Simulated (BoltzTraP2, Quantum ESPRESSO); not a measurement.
# KF: deformation potentials from strained cells

What does a small strain do to the gap and valleys of KF? The cell was relaxed beforehand at this level; its volume lies 15.4 % under that of the starting entry.

Method: DFT LDA, scalar-relativistic, plane waves, GBRV ultrasoft pseudopotentials, in Quantum ESPRESSO 7.5.

### 1. Set-up

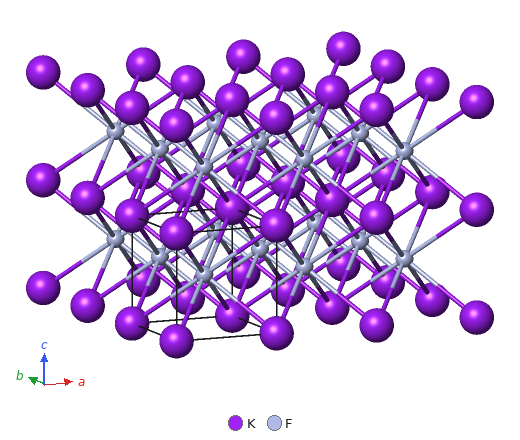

The cell as given, slightly off an axis (potassium purple, fluorine light blue). 3×3×2 cells are drawn. Some periodic images of atoms are drawn too.

### 2. Ground state

The self-consistent density of the unstrained cell, on which its band runs build.

Input file scf.in:

```
&control
   calculation = 'scf'
   prefix = 'x'
   outdir = './tmp'
   pseudo_dir = './pseudo'
   tprnfor = .true.
   tstress = .true.
/
&system
   ibrav = 0
   nat = 2
   ntyp = 2
   ecutwfc = 45.0
   ecutrho = 270.0
   occupations = 'fixed'
   nbnd = 10
/
&electrons
   conv_thr = 1.0d-12
   mixing_beta = 0.7
   electron_maxstep = 100
/
ATOMIC_SPECIES
 K      39.0983  K.upf
 F      18.9984  F.upf
CELL_PARAMETERS angstrom
     3.082856486    0.000000000    0.000000000
     0.000000000    3.082856486    0.000000000
     0.000000000    0.000000000    3.082856486
ATOMIC_POSITIONS crystal
 K      0.000000000   0.000000000   0.000000000
 F      0.500000000   0.500000000   0.500000000
K_POINTS automatic
 6 6 6 0 0 0
```

Run with:

```console
$ OMP_NUM_THREADS=1 mpirun -n 4 pw.x -nk 4 -in scf.in > scf.out
```

The log of the run:

```text
Program PWSCF v.7.5

     This program is part of the open-source Quantum ESPRESSO suite
     for quantum simulation of materials; please cite
         "P. Giannozzi et al., J. Phys.:Condens. Matter 21 395502 (2009);
         "P. Giannozzi et al., J. Phys.:Condens. Matter 29 465901 (2017);
         "P. Giannozzi et al., J. Chem. Phys. 152 154105 (2020);
     in publications or presentations arising from this work. More details at

     Message from routine setup:
[...]
Total force =     0.000000     Total SCF correction =     0.000000

     Computing stress (Cartesian axis) and pressure

          total   stress  (Ry/bohr**3)                   (kbar)     P=       -3.51
  -0.00002387   0.00000000   0.00000000           -3.51        0.00        0.00
   0.00000000  -0.00002387   0.00000000            0.00       -3.51        0.00
   0.00000000   0.00000000  -0.00002387            0.00        0.00       -3.51

     Writing all to output data dir ./tmp/x.save/ :
     XML data file, charge density, pseudopotentials, collected wavefunctions

   JOB DONE.
[key lines of the parts left out:]
!    total energy              =    -105.76281180 Ry
convergence has been achieved in  10 iterations
```

Wall time 1.8 s (4 MPI ranks of Arm Neoverse V2, shared host); peak memory 0.08 GiB; 7 s of CPU time.

A gap read on the k-mesh alone can miss the band edges.

Numbers from this step:

```
free energy                  : -1438.9764 eV
energy per atom              : -719.4882 eV
volume per atom              : 14.65 Å³
pressure                     : -0.351 GPa
gap on the ground-state mesh : 7.205 eV
```

At this level the gap is 7.21 eV on the k-mesh of the self-consistent run, which can miss the band edges.

### 3. Curvature at the band edges

The curvature is taken from levels at small steps around each extremum, in 13 directions and at two step lengths.

Input file bands.in:

```
&control
  verbosity = 'high'
   calculation = 'bands'
   prefix = 'x'
   outdir = './tmp'
   pseudo_dir = './pseudo'
/
&system
  nbnd = 16
   ibrav = 0
   nat = 2
   ntyp = 2
   ecutwfc = 45.0
   ecutrho = 270.0
   occupations = 'fixed'
/
&electrons
  diago_full_acc = .true.
  diago_thr_init = 1.0d-9
   conv_thr = 1.0d-12
   mixing_beta = 0.7
   electron_maxstep = 100
/
ATOMIC_SPECIES
 K      39.0983  K.upf
 F      18.9984  F.upf
CELL_PARAMETERS angstrom
     3.082856486    0.000000000    0.000000000
     0.000000000    3.082856486    0.000000000
     0.000000000    0.000000000    3.082856486
ATOMIC_POSITIONS crystal
 K      0.000000000   0.000000000   0.000000000
 F      0.500000000   0.500000000   0.500000000
K_POINTS crystal
 159
   0.000000000  0.000000000  0.000000000 1
   0.003925215  0.000000000  0.000000000 1
   0.000000000  0.003925215  0.000000000 1
   0.000000000  0.000000000  0.003925215 1
   0.002775546  0.002775546  0.000000000 1
   0.002775546 -0.002775546  0.000000000 1
   0.002775546  0.000000000  0.002775546 1
   0.002775546  0.000000000 -0.002775546 1
      [... 151 more points cut here ...]
```

Run with:

```console
$ OMP_NUM_THREADS=1 mpirun -n 4 pw.x -nk 4 -in bands.in > bands.out
```

The log of the run:

```text
[banner, memory and clock lines left out]
Program PWSCF v.7.5

     Atomic positions and unit cell read from directory:
     ./tmp/x.save/

     Message from routine setup:
     using ibrav=0 with symmetry is DISCOURAGED, use correct ibrav instead

     G-vector sticks info

     bravais-lattice index     =            0
     lattice parameter (alat)  =       5.8258  a.u.
     unit-cell volume          =     197.7227 (a.u.)^3
     number of atoms/cell      =            2
     number of atomic types    =            2
     number of electrons       =        16.00
[...]
k = 0.0039 0.0000 0.0000 (  1021 PWs)   bands (ev):

   -22.5305 -14.9165  -5.4694  -5.4692  -5.4692   3.7107   3.7110   3.7110
[...]
k = 0.0000 0.0039 0.0000 (  1021 PWs)   bands (ev):

[...]
k = 0.0000 0.0000 0.0039 (  1021 PWs)   bands (ev):

[...]
[... levels at further points cut ...]
          k = 0.0085-0.0085-0.0085 (  1021 PWs)   bands (ev):

   -22.5300 -14.9167  -5.4701  -5.4701  -5.4690   3.7076   3.7102   3.7102
    10.9245  11.9748  11.9748  18.4486  18.4486  18.4514  26.5059  26.5059

     XML data file, pseudopotentials, collected wavefunctions
```

It took 6.7 s on 4 MPI ranks; peak memory 0.09 GiB.

This step gave:

| Item | Value |
| --- | --- |
| gap | 7.205 eV |
| least direct gap at the extrema | 7.206 eV |

Principal masses from central differences at 0.008 and 0.03 1/Å; none where several bands meet, where no mass tensor could be fitted or where the gap at the point is too small for a parabola; 0.04 and 0.08 1/Å away from Γ, where the plane-wave count jumps with k. Band extrema:

| band | point | k1 | k2 | k3 | valleys in the zone | degeneracy | E - E_VBM (eV) | direct gap there (eV) | m1 (m_e) | m2 (m_e) | m3 (m_e) | DOS mass of one valley (m_e) | conductivity mass (m_e) | non-parabolicity (1/eV) |
| --- | --- | --- | --- | --- | --- | --- | --- | --- | --- | --- | --- | --- | --- | --- |
| conduction | Γ | 0 | 0 | 0 | 1 | 1 | 7.205 | 7.206 | 0.483 | 0.483 | 0.483 | 0.483 | 0.483 | - |
| valence | M | 0 | 0.5 | 0.5 | 3 | 1 | 0 | 8.732 | 0.935 | 6.71 | 6.71 | 3.48 | 2.19 | - |
| valence | Γ | 0 | 0 | 0 | 1 | 3 | -0.0011 | 7.206 | - | - | - | - | - | - |

The refined gap is 7.205 eV, within a few meV of the value on the ground-state mesh.

### 4. Ground state of the strained cell: uniform, +1 %

Uniform scaling of the cell gives the volume potentials and the stiffness against it.

The cell differs from the one that the last finished run ended in (a 3.083 → 3.114 Å, b 3.083 → 3.114 Å, c 3.083 → 3.114 Å).

Edit scf.in of step 2 so:

```diff
@@ -18,3 +18,3 @@
 &electrons
-   conv_thr = 1.0d-12
+   conv_thr = 1.0d-10
    mixing_beta = 0.7
@@ -26,5 +26,5 @@
 CELL_PARAMETERS angstrom
-     3.082856486    0.000000000    0.000000000
-     0.000000000    3.082856486    0.000000000
-     0.000000000    0.000000000    3.082856486
+     3.113685051    0.000000000    0.000000000
+     0.000000000    3.113685051    0.000000000
+     0.000000000    0.000000000    3.113685051
 ATOMIC_POSITIONS crystal
```

Run with:

```console
$ OMP_NUM_THREADS=1 mpirun -n 4 pw.x -nk 4 -in scf.in > scf.out
```

The log of the run:

```text
[banner, memory and clock lines left out]
Program PWSCF v.7.5

     Message from routine setup:
     using ibrav=0 with symmetry is DISCOURAGED, use correct ibrav instead

     G-vector sticks info

     bravais-lattice index     =            0
     lattice parameter (alat)  =       5.8840  a.u.
     unit-cell volume          =     203.7139 (a.u.)^3
     number of atoms/cell      =            2
     number of atomic types    =            2
     number of electrons       =        16.00
[...]
atom    2 type  2   force =     0.00000000    0.00000000    0.00000000

     Total force =     0.000000     Total SCF correction =     0.000000

     Computing stress (Cartesian axis) and pressure

          total   stress  (Ry/bohr**3)                   (kbar)     P=      -17.98
  -0.00012225   0.00000000   0.00000000          -17.98        0.00        0.00
   0.00000000  -0.00012225   0.00000000            0.00      -17.98        0.00
   0.00000000   0.00000000  -0.00012225            0.00        0.00      -17.98

     XML data file, charge density, pseudopotentials, collected wavefunctions
[key lines of the parts left out:]
!    total energy              =    -105.76252626 Ry
convergence has been achieved in   9 iterations
```

Run time: 1.8 s. Hardware: 4 MPI ranks; peak memory 0.4 GiB.

The run ends at a pressure of -1.80 GPa.

### 5. Strained cell: uniform, +1 %

The levels at the band extrema in this cell.

Input file bands.in:

```
&control
  verbosity = 'high'
   calculation = 'bands'
   prefix = 'x'
   outdir = './tmp'
   pseudo_dir = './pseudo'
/
&system
  nbnd = 14
   ibrav = 0
   nat = 2
   ntyp = 2
   ecutwfc = 45.0
   ecutrho = 270.0
   occupations = 'fixed'
/
&electrons
  diago_full_acc = .true.
  diago_thr_init = 1.0d-9
   conv_thr = 1.0d-10
   mixing_beta = 0.7
   electron_maxstep = 100
/
ATOMIC_SPECIES
 K      39.0983  K.upf
 F      18.9984  F.upf
CELL_PARAMETERS angstrom
     3.113685051    0.000000000    0.000000000
     0.000000000    3.113685051    0.000000000
     0.000000000    0.000000000    3.113685051
ATOMIC_POSITIONS crystal
 K      0.000000000   0.000000000   0.000000000
 F      0.500000000   0.500000000   0.500000000
K_POINTS crystal
 4
   0.000000000  0.000000000  0.000000000 1
   0.000000000  0.500000000  0.500000000 1
   0.500000000  0.000000000  0.500000000 1
   0.500000000  0.500000000  0.000000000 1
```

Run with:

```console
$ OMP_NUM_THREADS=1 mpirun -n 4 pw.x -nk 4 -in bands.in > bands.out
```

The log of the run:

```text
[banner, memory and clock lines left out]
Program PWSCF v.7.5

     Atomic positions and unit cell read from directory:
     ./tmp/x.save/

     Message from routine setup:
     using ibrav=0 with symmetry is DISCOURAGED, use correct ibrav instead

     G-vector sticks info

     bravais-lattice index     =            0
     lattice parameter (alat)  =       5.8840  a.u.
     unit-cell volume          =     203.7139 (a.u.)^3
     number of atoms/cell      =            2
     number of atomic types    =            2
     number of electrons       =        16.00
[...]
10.3776  11.6681  11.6681  17.9867  17.9867  17.9867

          k = 0.0000 0.5000 0.5000 (  1024 PWs)   bands (ev):

   -22.4474 -15.0806  -7.0097  -7.0097  -5.5423   2.7985   2.7985   3.4316
    12.0808  12.6675  15.7436  15.7436  18.9067  18.9067

          k = 0.5000 0.0000 0.5000 (  1024 PWs)   bands (ev):

   -22.4474 -15.0806  -7.0097  -7.0097  -5.5423   2.7985   2.7985   3.4316
    12.0808  12.6675  15.7436  15.7436  18.9067  18.9067

          k = 0.5000 0.5000 0.0000 (  1024 PWs)   bands (ev):

   -22.4474 -15.0806  -7.0097  -7.0097  -5.5423   2.7985   2.7985   3.4316
    12.0808  12.6675  15.7436  15.7436  18.9067  18.9067

     XML data file, pseudopotentials, collected wavefunctions
```

Elapsed: 0.96 s, on 4 MPI ranks; peak memory 0.4 GiB; 3.5 s of CPU time.

From the highest filled level of the list; bands 1 to 8 are filled. Levels at the listed points:

| k1 | k2 | k3 | band 6 (eV) | band 7 (eV) | band 8 (eV) | band 9 (eV) | band 10 (eV) | band 11 (eV) |
| --- | --- | --- | --- | --- | --- | --- | --- | --- |
| 0 | 0 | 0 | -0.0132 | -0.0132 | -0.0132 | 6.946 | 8.236 | 8.236 |
| 0 | 0.5 | 0.5 | -0.6331 | -0.6331 | 0 | 8.649 | 9.236 | 12.31 |
| 0.5 | 0 | 0.5 | -0.6331 | -0.6331 | 0 | 8.649 | 9.236 | 12.31 |
| 0.5 | 0.5 | 0 | -0.6331 | -0.6331 | 0 | 8.649 | 9.236 | 12.31 |

### 6. Ground state of the strained cell: uniform, -1 %

The same strain reversed: the difference of the two runs gives the linear term.

The cell differs from the one that the last finished run ended in (a 3.114 → 3.052 Å, b 3.114 → 3.052 Å, c 3.114 → 3.052 Å).

Edit scf.in of step 4 so:

```diff
@@ -26,5 +26,5 @@
 CELL_PARAMETERS angstrom
-     3.113685051    0.000000000    0.000000000
-     0.000000000    3.113685051    0.000000000
-     0.000000000    0.000000000    3.113685051
+     3.052027921    0.000000000    0.000000000
+     0.000000000    3.052027921    0.000000000
+     0.000000000    0.000000000    3.052027921
 ATOMIC_POSITIONS crystal
```

Run with:

```console
$ OMP_NUM_THREADS=1 mpirun -n 4 pw.x -nk 4 -in scf.in > scf.out
```

The log of the run:

```text
[banner, memory and clock lines left out]
Program PWSCF v.7.5

     Message from routine setup:
     using ibrav=0 with symmetry is DISCOURAGED, use correct ibrav instead

     G-vector sticks info

     bravais-lattice index     =            0
     lattice parameter (alat)  =       5.7675  a.u.
     unit-cell volume          =     191.8501 (a.u.)^3
     number of atoms/cell      =            2
     number of atomic types    =            2
     number of electrons       =        16.00
[...]
atom    2 type  2   force =     0.00000000    0.00000000    0.00000000

     Total force =     0.000000     Total SCF correction =     0.000000

     Computing stress (Cartesian axis) and pressure

          total   stress  (Ry/bohr**3)                   (kbar)     P=       13.64
   0.00009271   0.00000000   0.00000000           13.64        0.00        0.00
   0.00000000   0.00009271   0.00000000            0.00       13.64        0.00
   0.00000000   0.00000000   0.00009271            0.00        0.00       13.64

     XML data file, charge density, pseudopotentials, collected wavefunctions
[key lines of the parts left out:]
!    total energy              =    -105.76246533 Ry
convergence has been achieved in  10 iterations
```

It took 1.8 s on 4 MPI ranks; peak memory 0.4 GiB.

The run ends at a pressure of 1.36 GPa.

### 7. Strained cell: uniform, -1 %

Edit bands.in of step 5 so:

```diff
@@ -27,5 +27,5 @@
 CELL_PARAMETERS angstrom
-     3.113685051    0.000000000    0.000000000
-     0.000000000    3.113685051    0.000000000
-     0.000000000    0.000000000    3.113685051
+     3.052027921    0.000000000    0.000000000
+     0.000000000    3.052027921    0.000000000
+     0.000000000    0.000000000    3.052027921
 ATOMIC_POSITIONS crystal
```

Run with:

```console
$ OMP_NUM_THREADS=1 mpirun -n 4 pw.x -nk 4 -in bands.in > bands.out
```

The log of the run:

```text
[banner, memory and clock lines left out]
Program PWSCF v.7.5

     Atomic positions and unit cell read from directory:
     ./tmp/x.save/

     Message from routine setup:
     using ibrav=0 with symmetry is DISCOURAGED, use correct ibrav instead

     G-vector sticks info

     bravais-lattice index     =            0
     lattice parameter (alat)  =       5.7675  a.u.
     unit-cell volume          =     191.8501 (a.u.)^3
     number of atoms/cell      =            2
     number of atomic types    =            2
     number of electrons       =        16.00
[...]
11.4861  12.2849  12.2849  18.9385  18.9385  18.9385

          k = 0.0000 0.5000 0.5000 (   992 PWs)   bands (ev):

   -21.6922 -14.5679  -6.4155  -6.4155  -4.7067   3.3852   3.3852   4.0056
    12.8222  13.4597  16.5597  16.5597  20.2721  20.2721

          k = 0.5000 0.0000 0.5000 (   992 PWs)   bands (ev):

   -21.6922 -14.5679  -6.4155  -6.4155  -4.7067   3.3852   3.3852   4.0056
    12.8222  13.4597  16.5597  16.5597  20.2721  20.2721

          k = 0.5000 0.5000 0.0000 (   992 PWs)   bands (ev):

   -21.6922 -14.5679  -6.4155  -6.4155  -4.7067   3.3852   3.3852   4.0056
    12.8222  13.4597  16.5597  16.5597  20.2721  20.2721

     XML data file, pseudopotentials, collected wavefunctions
```

Run time: 0.96 s. Hardware: 4 MPI ranks; peak memory 0.4 GiB.

From the highest filled level of the list; bands 1 to 8 are filled. Levels at the listed points:

| k1 | k2 | k3 | band 6 (eV) | band 7 (eV) | band 8 (eV) | band 9 (eV) | band 10 (eV) | band 11 (eV) |
| --- | --- | --- | --- | --- | --- | --- | --- | --- |
| 0 | 0 | 0 | 0 | 0 | 0 | 7.468 | 8.266 | 8.266 |
| 0 | 0.5 | 0.5 | -0.6334 | -0.6334 | -0.013 | 8.804 | 9.441 | 12.54 |
| 0.5 | 0 | 0.5 | -0.6334 | -0.6334 | -0.013 | 8.804 | 9.441 | 12.54 |
| 0.5 | 0.5 | 0 | -0.6334 | -0.6334 | -0.013 | 8.804 | 9.441 | 12.54 |

### 8. Ground state of the strained cell: along z, +1 %

A stretch along z lowers the symmetry: it can split degenerate edges and shift valleys on the z axis against those on x and y.

The cell differs from the one that the last finished run ended in (a 3.052 → 3.083 Å, b 3.052 → 3.083 Å, c 3.052 → 3.114 Å).

Edit scf.in of step 6 so:

```diff
@@ -26,5 +26,5 @@
 CELL_PARAMETERS angstrom
-     3.052027921    0.000000000    0.000000000
-     0.000000000    3.052027921    0.000000000
-     0.000000000    0.000000000    3.052027921
+     3.082856486    0.000000000    0.000000000
+     0.000000000    3.082856486    0.000000000
+     0.000000000    0.000000000    3.113685051
 ATOMIC_POSITIONS crystal
```

Run with:

```console
$ OMP_NUM_THREADS=1 mpirun -n 4 pw.x -nk 4 -in scf.in > scf.out
```

The log of the run:

```text
[banner, memory and clock lines left out]
Program PWSCF v.7.5

     Message from routine setup:
     using ibrav=0 with symmetry is DISCOURAGED, use correct ibrav instead

     G-vector sticks info

     bravais-lattice index     =            0
     lattice parameter (alat)  =       5.8258  a.u.
     unit-cell volume          =     199.6999 (a.u.)^3
     number of atoms/cell      =            2
     number of atomic types    =            2
     number of electrons       =        16.00
[...]
atom    2 type  2   force =     0.00000000    0.00000000    0.00000000

     Total force =     0.000000     Total SCF correction =     0.000000

     Computing stress (Cartesian axis) and pressure

          total   stress  (Ry/bohr**3)                   (kbar)     P=       -8.57
  -0.00003622   0.00000000   0.00000000           -5.33        0.00        0.00
   0.00000000  -0.00003622   0.00000000            0.00       -5.33        0.00
   0.00000000   0.00000000  -0.00010243            0.00        0.00      -15.07

     XML data file, charge density, pseudopotentials, collected wavefunctions
[key lines of the parts left out:]
!    total energy              =    -105.76274288 Ry
convergence has been achieved in  12 iterations
```

The job ended after 2.7 s (4 MPI ranks; peak memory 0.4 GiB).

The run ends at a pressure of -0.86 GPa.

### 9. Strained cell: along z, +1 %

Edit bands.in of step 7 so:

```diff
@@ -27,5 +27,5 @@
 CELL_PARAMETERS angstrom
-     3.052027921    0.000000000    0.000000000
-     0.000000000    3.052027921    0.000000000
-     0.000000000    0.000000000    3.052027921
+     3.082856486    0.000000000    0.000000000
+     0.000000000    3.082856486    0.000000000
+     0.000000000    0.000000000    3.113685051
 ATOMIC_POSITIONS crystal
```

Run with:

```console
$ OMP_NUM_THREADS=1 mpirun -n 4 pw.x -nk 4 -in bands.in > bands.out
```

The log of the run:

```text
[banner, memory and clock lines left out]
Program PWSCF v.7.5

     Atomic positions and unit cell read from directory:
     ./tmp/x.save/

     Message from routine setup:
     using ibrav=0 with symmetry is DISCOURAGED, use correct ibrav instead

     G-vector sticks info

     bravais-lattice index     =            0
     lattice parameter (alat)  =       5.8258  a.u.
     unit-cell volume          =     199.6999 (a.u.)^3
     number of atoms/cell      =            2
     number of atomic types    =            2
     number of electrons       =        16.00
[...]
10.7345  11.8536  11.8837  18.2706  18.2706  18.3463

          k = 0.0000 0.5000 0.4950 (  1024 PWs)   bands (ev):

   -22.2073 -14.9172  -6.8434  -6.7798  -5.2637   2.9810   2.9994   3.6308
    12.3547  12.9106  16.0118  16.0900  19.3022  19.3301

          k = 0.5000 0.0000 0.4950 (  1024 PWs)   bands (ev):

   -22.2073 -14.9172  -6.8434  -6.7798  -5.2637   2.9810   2.9994   3.6308
    12.3547  12.9106  16.0118  16.0900  19.3022  19.3301

          k = 0.5000 0.5000 0.0000 (  1024 PWs)   bands (ev):

   -22.1906 -14.9075  -6.8226  -6.8226  -5.2854   2.9819   2.9819   3.5926
    12.2541  12.9548  15.9263  15.9263  19.4183  19.4183

     XML data file, pseudopotentials, collected wavefunctions
```

Wall time 0.96 s (4 MPI ranks); peak memory 0.4 GiB; 3.5 s of CPU time.

From the highest filled level of the list; bands 1 to 8 are filled. Levels at the listed points:

| k1 | k2 | k3 | band 6 (eV) | band 7 (eV) | band 8 (eV) | band 9 (eV) | band 10 (eV) | band 11 (eV) |
| --- | --- | --- | --- | --- | --- | --- | --- | --- |
| 0 | 0 | 0 | -0.0431 | -0.0058 | -0.0058 | 7.104 | 8.223 | 8.253 |
| 0 | 0.5 | 0.5 | -0.6498 | -0.6315 | 0 | 8.724 | 9.28 | 12.38 |
| 0.5 | 0 | 0.5 | -0.6498 | -0.6315 | 0 | 8.724 | 9.28 | 12.38 |
| 0.5 | 0.5 | 0 | -0.649 | -0.649 | -0.0383 | 8.623 | 9.324 | 12.3 |

(Part 1 of 2 ends here.)

[Launcher and loader lines and one remark on files are left out of these logs.]

[Logs are printed without paths, hosts, clocks, repeated set-up lines and the standing remarks that a program may print on its own settings, such as how far it seeks lower states.]

[Hosts, paths, dates, database ids (printed as entryN), source tags and the programs' standing remarks are cut or masked in the printed files.]
